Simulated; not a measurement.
# AlH2− (singlet): inputs that go wrong

2 inputs are run for AlH2− (singlet) as typed; the log has to tell whether the result can be used and what must change.

The runs use an electronic-structure code, Gaussian basis; the settings change from run to run.

18 further runs of the same task are left out: 6 that didn't finish, 12 set aside as unsound or not needed.

## (1) The geometry

The geometry is a PBE0/def2-TZVPD stationary point (not a proven minimum).

3 atoms, charge -1, spin multiplicity 1.

Atoms are counted from 1 here; the program's logs count them from 0.

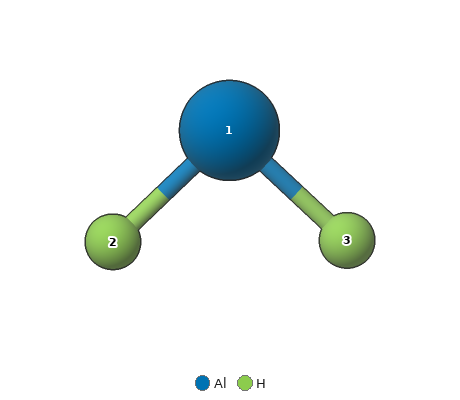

The structure; aluminium blue, hydrogen green; atoms are numbered from 1 in the order of the file.

## (2) Attempt 1

File in.yaml:

```yaml
crystal:
  periodic: [false, false, false]
  atoms:
    - {symbol: Al, position_ang: [0.000000, -0.081048, 0.000000]}
    - {symbol: H, position_ang: [0.000000, 1.084792, -1.232881]}
    - {symbol: H, position_ang: [0.000000, 1.084792, 1.232880]}
basis:
  gaussian: {orbitals: "6-31G*"}
total_charge: -1
correlation: {active_space: {window: {electrons: 2, orbitals: 2}, states: [{multiplicity: 1, irrep: E1u, weights: [1]}]}}
accuracy: high
scf: {omitted_lower_state_checks: [cluster_reference]}
```

Started as:

```console
> dft run in.yaml --threads 1 --pin off --events-out ev --progress --plain --max-ram 2393MiB
```

Standard output:

```text
Functional definition: HF
  name "HF"
  cite "Fock, Z. Phys. 61, 126 (1930) doi:10.1007/BF01340294"
  parent pbe
  exchange = exact_x
  correlation = 0
these checks for a lower state are left out or cut short: cluster_reference
the irreps are read with x along [1.000, 0.000, 0.000], y along [0.000, -0.000, -1.000] and z along [0.000, 1.000, -0.000] of the geometry given
400 factors; integrals over basis functions are off by at most 2.4e-9 eV
mean field evaluation 1: about -6612.1005 eV, gradient 6.9e0 eV
mean field evaluation 2: about -6612.1019 eV, gradient 7.0e0 eV
mean field evaluation 4: about -6612.4563 eV, gradient 4.0e-1 eV
mean field evaluation 8: about -6612.4578 eV, gradient 7.3e-4 eV
mean field -6612.45784907 eV, -243.0033438683 hartree, gradient 5.6e-8 eV, S^2 0.000000; 0 other end points of the search recorded, 0 dependent functions left out
reference -6612.45784907 eV, -243.0033438683 hartree; 8, 8 occupied and 15, 15 virtual orbitals, 400 factors
Error: the irrep E1u is not accepted for these orbitals, which take A1, B1, B2, A2, or 1 to 4
```

Wall time 0.12 s (1 thread of Intel Xeon 6975P-C, shared host).

What is wrong: The run stopped with an error. The symmetry label isn't in the molecule's group. Fix: name an irrep that the log lists.

## (3) Attempt 2

File in.yaml:

```yaml
crystal:
  periodic: [false, false, false]
  atoms:
    - {symbol: Al, position_ang: [0.000000, -0.081048, 0.000000]}
    - {symbol: H, position_ang: [0.000000, 1.084792, -1.232881]}
    - {symbol: H, position_ang: [0.000000, 1.084792, 1.232880]}
basis:
  gaussian: {orbitals: STO-3G}
total_charge: -1
correlation: {active_space: {ras: {orbitals: [3, 0, 3], electrons: 7, max_holes: 2, max_particles: 2}, fixed_orbitals: true}}
output: {forces: true}
```

Same command.

Standard output:

```text
Functional definition: HF
  name "HF"
  cite "Fock, Z. Phys. 61, 126 (1930) doi:10.1007/BF01340294"
  parent pbe
  exchange = exact_x
  correlation = 0
116 factors; integrals over basis functions are off by at most 9.9e-6 eV
mean field evaluation 1: about -6525.1198 eV, gradient 1.1e1 eV
mean field evaluation 2: about -6525.1322 eV, gradient 1.1e1 eV
mean field evaluation 4: about -6525.8999 eV, gradient 5.0e-1 eV
mean field evaluation 8: about -6525.9007 eV, gradient 3.0e-6 eV
mean field -6525.90073288 eV, -239.8224285189 hartree, gradient 5.7e-7 eV, S^2 0.000000; 0 other end points of the search recorded, 0 dependent functions left out
reference -6525.90073288 eV, -239.8224285189 hartree; 8, 8 occupied and 3, 3 virtual orbitals, 116 factors
Error: 7 electrons in 6 orbitals form no window around the highest filled level of the reference
```

It took 0.06 s on 1 thread of Intel Xeon 6975P-C, shared host.

**Diagnosis.** The run stopped with an error. The electron count of the restricted space is wrong. To mend it, count the correlated electrons again.

## (4) Summary

```csv
attempt,level,ended,cause,time
1,"CASSCF(2,2)/6-31G*",stopped by an error,the symmetry label isn't in the molecule's group,0.12 s
2,CISD/STO-3G,stopped by an error,the electron count of the restricted space is wrong,0.06 s
```

2 stopped by an error.
